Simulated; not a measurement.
Li4Te2: molecular dynamics

The run: molecular dynamics of Li4Te2. Method and program: RKS PBE/def2-SVP.

The geometry comes from this level: r2SCAN-D4/def2-SVP. Figures and captions count atoms from 1; the log counts them from 0 in places.

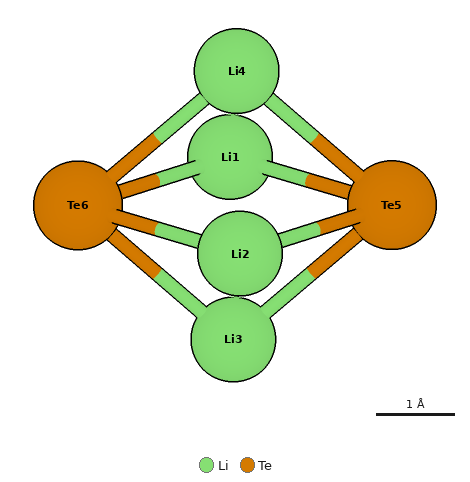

The structure as given in the input (ball-and-stick view, seen at a tilt; atoms are numbered from 1 in the order of the input). Sticks mark near contacts. Bond lengths as drawn: Li–Te 2.72 Å.

### Input file
```yaml
crystal:
  periodic: [false, false, false]
  atoms:
    - {symbol: Li, position_ang: [-0.872003, -1.313793, -0.928328]}
    - {symbol: Li, position_ang: [0.872011, 1.313761, 0.928373]}
    - {symbol: Li, position_ang: [0.962925, -1.272320, 0.896187]}
    - {symbol: Li, position_ang: [-0.962985, 1.272287, -0.896223]}
    - {symbol: Te, position_ang: [1.419542, 0.067641, -1.429335]}
    - {symbol: Te, position_ang: [-1.419491, -0.067566, 1.429327]}
basis:
  gaussian: {orbitals: def2-SVP}
hamiltonian: {xc: {name: PBE}}
md: {timestep: 1 fs, n_steps: 15, ensemble: nvt_langevin, temperature: 500, initial_velocities: maxwell_boltzmann, friction: 0.01, seed: 366}
scf: {omitted_lower_state_checks: [starts]}
```

Run as:
```bash
dft run in.yaml --threads 4 --pin off --events-out ev --progress --plain --max-ram 3916MiB
```

### The program's output
```
Functional definition: PBE
  name "PBE"
  cite "Perdew, Burke & Ernzerhof, Phys. Rev. Lett. 77, 3865 (1996) doi:10.1103/PhysRevLett.77.3865"
  parent pbe
  parameter kappa = 0.804
  parameter beta = 0.06672455060314922
  exchange = pbe_x(kappa = kappa, mu = beta*pi^2/3)
  correlation = pbe_c(beta = beta)
these checks for a lower state are left out or cut short: starts
1184 factors; their error is unknown
mean field evaluation 1: about -15403.7694 eV, gradient 3.0e1 eV
mean field evaluation 2: about -15400.4279 eV, gradient 4.4e1 eV
mean field evaluation 4: about -15407.8073 eV, gradient 2.6e0 eV
mean field evaluation 8: about -15407.8330 eV, gradient 1.2e-2 eV
mean field -15407.77460593 eV, -566.2252730034 hartree, gradient 2.6e-5 eV, S^2 0.000000; 0 other end points of the search recorded, 0 dependent functions left out
the calculation of the forces begins
reference -15407.77466667 eV, -566.2252752352 hartree; 30, 30 occupied and 58, 58 virtual orbitals, 1184 factors
md step     0: t =     0.00 fs  T =   416.7 K  F+E_penalty+E_count = -15407.77460593 eV  E_kin = 0.323150 eV  (24 SCF iters)
these checks for a lower state are left out or cut short: starts, cluster_reference, orbital_swaps, neighbouring_geometries, increment
1184 factors; their error is unknown
mean field evaluation 16: about -15407.8354 eV, gradient 7.2e-1 eV
mean field -15407.77407721 eV, -566.2252535730 hartree, gradient 4.9e-5 eV, S^2 0.000000; 0 other end points of the search recorded, 0 dependent functions left out
[... from here on the field's lines of each further geometry are left out, up to the last ...]
md step     1: t =     1.00 fs  T =   425.6 K  F+E_penalty+E_count = -15407.77407721 eV  E_kin = 0.330059 eV  (25 SCF iters)
md step     2: t =     2.00 fs  T =   415.6 K  F+E_penalty+E_count = -15407.77241086 eV  E_kin = 0.322353 eV  (25 SCF iters)
md step     3: t =     3.00 fs  T =   474.8 K  F+E_penalty+E_count = -15407.76962374 eV  E_kin = 0.368237 eV  (26 SCF iters)
md step     4: t =     4.00 fs  T =   500.8 K  F+E_penalty+E_count = -15407.76559018 eV  E_kin = 0.388370 eV  (26 SCF iters)
md step     5: t =     5.00 fs  T =   513.6 K  F+E_penalty+E_count = -15407.76018659 eV  E_kin = 0.398346 eV  (26 SCF iters)
md step     6: t =     6.00 fs  T =   523.1 K  F+E_penalty+E_count = -15407.75340537 eV  E_kin = 0.405693 eV  (26 SCF iters)
md step     7: t =     7.00 fs  T =   536.4 K  F+E_penalty+E_count = -15407.74518049 eV  E_kin = 0.415988 eV  (27 SCF iters)
md step     8: t =     8.00 fs  T =   507.7 K  F+E_penalty+E_count = -15407.73551820 eV  E_kin = 0.393738 eV  (27 SCF iters)
md step     9: t =     9.00 fs  T =   491.2 K  F+E_penalty+E_count = -15407.72450397 eV  E_kin = 0.380984 eV  (26 SCF iters)
md step    10: t =    10.00 fs  T =   456.1 K  F+E_penalty+E_count = -15407.71290306 eV  E_kin = 0.353709 eV  (26 SCF iters)
md step    11: t =    11.00 fs  T =   424.1 K  F+E_penalty+E_count = -15407.70098533 eV  E_kin = 0.328898 eV  (27 SCF iters)
md step    12: t =    12.00 fs  T =   390.1 K  F+E_penalty+E_count = -15407.68857306 eV  E_kin = 0.302538 eV  (27 SCF iters)
md step    13: t =    13.00 fs  T =   386.9 K  F+E_penalty+E_count = -15407.67587929 eV  E_kin = 0.300075 eV  (26 SCF iters)
md step    14: t =    14.00 fs  T =   365.7 K  F+E_penalty+E_count = -15407.66336059 eV  E_kin = 0.283587 eV  (26 SCF iters)
the calculation of the forces begins
reference -15407.65183710 eV, -566.2207613321 hartree; 30, 30 occupied and 58, 58 virtual orbitals, 1184 factors
these checks for a lower state are left out or cut short: starts
1184 factors; their error is unknown
mean field -15407.65177591 eV, -566.2207590830 hartree, gradient 4.1e-5 eV, S^2 0.000000; 0 other end points of the search recorded, 0 dependent functions left out
the calculation of the forces begins
reference -15407.65183710 eV, -566.2207613321 hartree; 30, 30 occupied and 58, 58 virtual orbitals, 1184 factors
md step    15: t =    15.00 fs  T =   330.2 K  F+E_penalty+E_count = -15407.65177591 eV  E_kin = 0.256107 eV  (14 SCF iters)
```

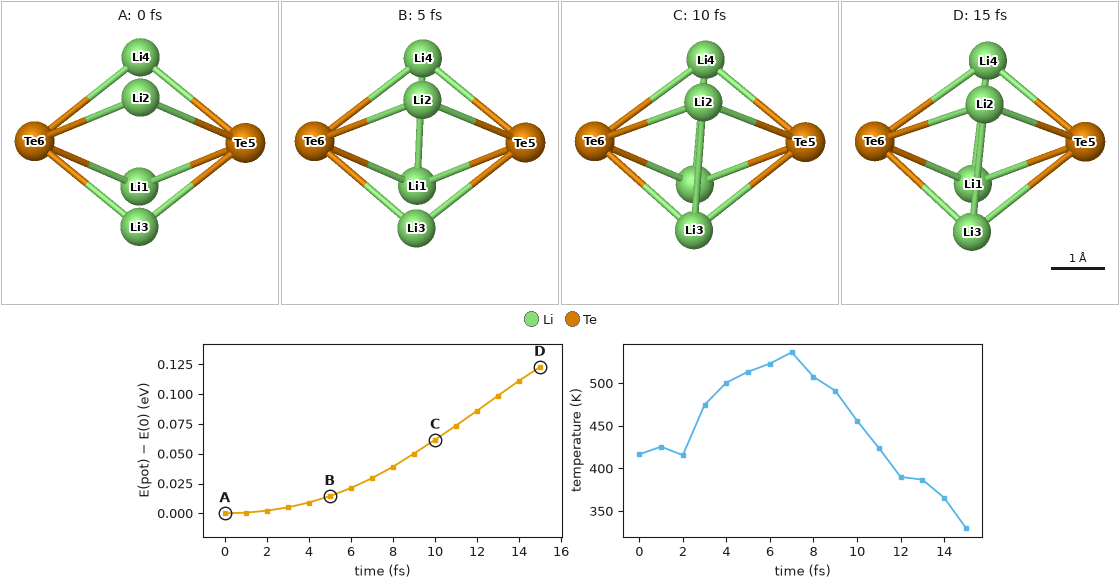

Frames of the molecular dynamics (ball-and-stick, seen at a tilt) above the curves, on which the letters mark them. The trajectory kept here has 16 frames over 15 fs. The temperature starts at 417 K, ranges from 330 to 536 K and averages 419 K over the second half. The potential energy ends 0.123 eV above its first value. After an unweighted best fit of the last frame on the first, the root-mean-square displacement is 0.12 Å.

```
Total energy: -15407.65183710 eV, -566.2207613321 hartree
Atom 0 at    -0.880037    -1.288734    -0.729808 Å, force     0.218536    -0.353380    -0.251562 eV/Å
Atom 1 at     0.946844     1.247542     0.857871 Å, force    -0.228826     0.196255    -0.018246 eV/Å
Atom 2 at     0.980521    -1.269737     1.158708 Å, force    -0.085219    -0.015474    -0.287913 eV/Å
Atom 3 at    -0.890323     1.140448    -1.071507 Å, force    -0.160095     0.321599     0.204420 eV/Å
Atom 4 at     1.420859     0.044010    -1.429900 Å, force     0.309456    -0.363117    -0.013295 eV/Å
Atom 5 at    -1.425859    -0.035911     1.417139 Å, force    -0.053852     0.214117     0.366596 eV/Å
Dipole moment:     0.075728    -0.071525     0.112959 e Å
Checks for a lower state left out: starts
```

### Trajectory as extended XYZ (Å, eV, eV/Å), 16 frames, from step=0 to step=15
```
6
Properties=species:S:1:pos:R:3:forces:R:3 step=0 time_fs=0.0 energy=-15407.77461 temperature=416.7
Li   -0.8720   -1.3138   -0.9283    0.0214   0.0322   0.0230
Li    0.8720    1.3138    0.9284   -0.0213  -0.0321  -0.0231
Li    0.9629   -1.2723    0.8962   -0.0238   0.0314  -0.0223
Li   -0.9630    1.2723   -0.8962    0.0240  -0.0313   0.0223
Te    1.4195    0.0676   -1.4293    0.0512   0.0024  -0.0514
Te   -1.4195   -0.0676    1.4293   -0.0515  -0.0027   0.0515
6
Properties=species:S:1:pos:R:3:forces:R:3 step=1 time_fs=1.0 energy=-15407.77408 temperature=425.6
Li   -0.8699   -1.3120   -0.9138    0.0251   0.0120   0.0034
Li    0.8822    1.3091    0.9241   -0.0442  -0.0216  -0.0265
Li    0.9612   -1.2753    0.9132   -0.0191   0.0360  -0.0456
Li   -0.9615    1.2650   -0.9052    0.0251  -0.0129   0.0373
Te    1.4195    0.0665   -1.4295    0.0601  -0.0226  -0.0374
Te   -1.4202   -0.0658    1.4286   -0.0469   0.0092   0.0688
6
Properties=species:S:1:pos:R:3:forces:R:3 step=2 time_fs=2.0 energy=-15407.77241 temperature=415.6
Li   -0.8684   -1.3098   -0.8994    0.0307  -0.0106  -0.0158
Li    0.8904    1.3052    0.9193   -0.0630  -0.0108  -0.0280
Li    0.9598   -1.2775    0.9308   -0.0152   0.0392  -0.0680
Li   -0.9591    1.2573   -0.9150    0.0225   0.0070   0.0512
Te    1.4192    0.0653   -1.4295    0.0707  -0.0468  -0.0264
Te   -1.4206   -0.0639    1.4279   -0.0458   0.0220   0.0871
6
Properties=species:S:1:pos:R:3:forces:R:3 step=3 time_fs=3.0 energy=-15407.76962 temperature=474.8
Li   -0.8684   -1.3085   -0.8843    0.0412  -0.0336  -0.0348
Li    0.8960    1.3012    0.9145   -0.0774   0.0036  -0.0295
Li    0.9593   -1.2778    0.9492   -0.0128   0.0388  -0.0915
Li   -0.9557    1.2484   -0.9259    0.0163   0.0286   0.0643
Te    1.4189    0.0642   -1.4297    0.0809  -0.0723  -0.0153
Te   -1.4210   -0.0619    1.4274   -0.0482   0.0349   0.1068
6
Properties=species:S:1:pos:R:3:forces:R:3 step=4 time_fs=4.0 energy=-15407.76559 temperature=500.8
Li   -0.8685   -1.3074   -0.8687    0.0528  -0.0575  -0.0543
Li    0.9011    1.2974    0.9096   -0.0919   0.0202  -0.0304
Li    0.9592   -1.2764    0.9684   -0.0114   0.0346  -0.1140
Li   -0.9508    1.2393   -0.9381    0.0061   0.0506   0.0784
Te    1.4186    0.0630   -1.4301    0.0938  -0.0981  -0.0055
Te   -1.4216   -0.0599    1.4269   -0.0494   0.0502   0.1259
6
Properties=species:S:1:pos:R:3:forces:R:3 step=5 time_fs=5.0 energy=-15407.76019 temperature=513.6
Li   -0.8690   -1.3056   -0.8532    0.0648  -0.0838  -0.0737
Li    0.9066    1.2945    0.9050   -0.1077   0.0346  -0.0313
Li    0.9599   -1.2745    0.9874   -0.0126   0.0301  -0.1349
Li   -0.9444    1.2303   -0.9510   -0.0077   0.0739   0.0939
Te    1.4183    0.0616   -1.4302    0.1113  -0.1229   0.0016
Te   -1.4223   -0.0578    1.4264   -0.0481   0.0680   0.1444
6
Properties=species:S:1:pos:R:3:forces:R:3 step=6 time_fs=6.0 energy=-15407.75340 temperature=523.1
Li   -0.8693   -1.3028   -0.8381    0.0768  -0.1143  -0.0928
Li    0.9110    1.2910    0.9012   -0.1223   0.0497  -0.0336
Li    0.9613   -1.2729    1.0061   -0.0160   0.0250  -0.1544
Li   -0.9380    1.2205   -0.9645   -0.0228   0.1009   0.1099
Te    1.4179    0.0597   -1.4302    0.1316  -0.1465   0.0072
Te   -1.4231   -0.0558    1.4261   -0.0473   0.0852   0.1637
6
Properties=species:S:1:pos:R:3:forces:R:3 step=7 time_fs=7.0 energy=-15407.74518 temperature=536.4
Li   -0.8689   -1.2990   -0.8236    0.0883  -0.1489  -0.1112
Li    0.9143    1.2867    0.8974   -0.1361   0.0663  -0.0364
Li    0.9632   -1.2720    1.0247   -0.0213   0.0199  -0.1726
Li   -0.9325    1.2100   -0.9791   -0.0377   0.1309   0.1262
Te    1.4175    0.0577   -1.4301    0.1540  -0.1692   0.0104
Te   -1.4240   -0.0537    1.4255   -0.0472   0.1012   0.1836
6
Properties=species:S:1:pos:R:3:forces:R:3 step=8 time_fs=8.0 energy=-15407.73552 temperature=507.7
Li   -0.8694   -1.2952   -0.8095    0.1032  -0.1841  -0.1302
Li    0.9172    1.2818    0.8932   -0.1490   0.0832  -0.0386
Li    0.9654   -1.2721    1.0433   -0.0283   0.0160  -0.1912
Li   -0.9281    1.1994   -0.9932   -0.0504   0.1613   0.1407
Te    1.4174    0.0558   -1.4300    0.1733  -0.1927   0.0128
Te   -1.4247   -0.0516    1.4248   -0.0487   0.1164   0.2065
6
Properties=species:S:1:pos:R:3:forces:R:3 step=9 time_fs=9.0 energy=-15407.72450 temperature=491.2
Li   -0.8715   -1.2913   -0.7958    0.1220  -0.2191  -0.1502
Li    0.9207    1.2758    0.8891   -0.1617   0.1004  -0.0412
Li    0.9677   -1.2732    1.0618   -0.0365   0.0124  -0.2102
Li   -0.9245    1.1890   -1.0064   -0.0597   0.1915   0.1534
Te    1.4177    0.0539   -1.4301    0.1869  -0.2166   0.0162
Te   -1.4252   -0.0495    1.4242   -0.0512   0.1313   0.2319
6
Properties=species:S:1:pos:R:3:forces:R:3 step=10 time_fs=10.0 energy=-15407.71290 temperature=456.1
Li   -0.8737   -1.2882   -0.7824    0.1419  -0.2519  -0.1717
Li    0.9234    1.2702    0.8854   -0.1715   0.1168  -0.0443
Li    0.9700   -1.2739    1.0798   -0.0441   0.0084  -0.2281
Li   -0.9207    1.1792   -1.0185   -0.0692   0.2191   0.1630
Te    1.4184    0.0517   -1.4303    0.1986  -0.2388   0.0210
Te   -1.4256   -0.0476    1.4233   -0.0557   0.1465   0.2601
6
Properties=species:S:1:pos:R:3:forces:R:3 step=11 time_fs=11.0 energy=-15407.70098 temperature=424.1
Li   -0.8759   -1.2868   -0.7698    0.1612  -0.2803  -0.1925
Li    0.9263    1.2645    0.8809   -0.1802   0.1354  -0.0441
Li    0.9718   -1.2729    1.0973   -0.0506   0.0009  -0.2441
Li   -0.9158    1.1699   -1.0293   -0.0826   0.2441   0.1701
Te    1.4190    0.0497   -1.4304    0.2130  -0.2620   0.0224
Te   -1.4259   -0.0456    1.4223   -0.0607   0.1618   0.2882
6
Properties=species:S:1:pos:R:3:forces:R:3 step=12 time_fs=12.0 energy=-15407.68857 temperature=390.1
Li   -0.8783   -1.2869   -0.7588    0.1797  -0.3026  -0.2087
Li    0.9313    1.2592    0.8759   -0.1932   0.1540  -0.0415
Li    0.9740   -1.2714    1.1139   -0.0593  -0.0070  -0.2585
Li   -0.9102    1.1614   -1.0404   -0.0980   0.2663   0.1797
Te    1.4195    0.0481   -1.4304    0.2314  -0.2871   0.0187
Te   -1.4262   -0.0435    1.4211   -0.0606   0.1764   0.3104
6
Properties=species:S:1:pos:R:3:forces:R:3 step=13 time_fs=13.0 energy=-15407.67588 temperature=386.9
Li   -0.8801   -1.2875   -0.7487    0.1955  -0.3223  -0.2231
Li    0.9369    1.2548    0.8707   -0.2070   0.1698  -0.0374
Li    0.9761   -1.2702    1.1292   -0.0684  -0.0124  -0.2704
Li   -0.9037    1.1530   -1.0518   -0.1172   0.2882   0.1899
Te    1.4201    0.0467   -1.4304    0.2550  -0.3132   0.0116
Te   -1.4264   -0.0412    1.4198   -0.0580   0.1899   0.3294
6
Properties=species:S:1:pos:R:3:forces:R:3 step=14 time_fs=14.0 energy=-15407.66336 temperature=365.7
Li   -0.8807   -1.2879   -0.7390    0.2080  -0.3403  -0.2381
Li    0.9419    1.2507    0.8647   -0.2182   0.1846  -0.0294
Li    0.9781   -1.2697    1.1440   -0.0764  -0.0158  -0.2798
Li   -0.8965    1.1458   -1.0621   -0.1397   0.3081   0.1978
Te    1.4205    0.0453   -1.4302    0.2828  -0.3392   0.0005
Te   -1.4263   -0.0386    1.4184   -0.0565   0.2027   0.3490
6
Properties=species:S:1:pos:R:3:forces:R:3 step=15 time_fs=15.0 energy=-15407.65178 temperature=330.2
Li   -0.8800   -1.2887   -0.7298    0.2185  -0.3534  -0.2516
Li    0.9468    1.2475    0.8579   -0.2288   0.1963  -0.0182
Li    0.9805   -1.2697    1.1587   -0.0852  -0.0155  -0.2879
Li   -0.8903    1.1404   -1.0715   -0.1601   0.3216   0.2044
Te    1.4209    0.0440   -1.4299    0.3095  -0.3631  -0.0133
Te   -1.4259   -0.0359    1.4171   -0.0539   0.2141   0.3666
```

### Summary

```tsv
quantity	value
outcome	finished
mean temperature over the second half	419 K
trajectory	15 steps, 15 fs
ensemble	nvt_langevin
temperature in the input	500 K
time step	1 fs
potential energy (last step)	−15407.6518 eV
SCF solution under orbital rotations (last step)	stable
largest force (length of the vector) (last step)	0.486 eV/Å
dipole moment (last step)	0.74 D
hardware	4 threads of Arm Neoverse V1, 23 GiB of memory available, shared host
wall time	21 s (CPU time 77 s)
peak memory	0.37 GiB
```

### Remarks

So short a trajectory is not equilibrated. The logged temperature at the start can lie below the typed one, since it is counted over all degrees of freedom.
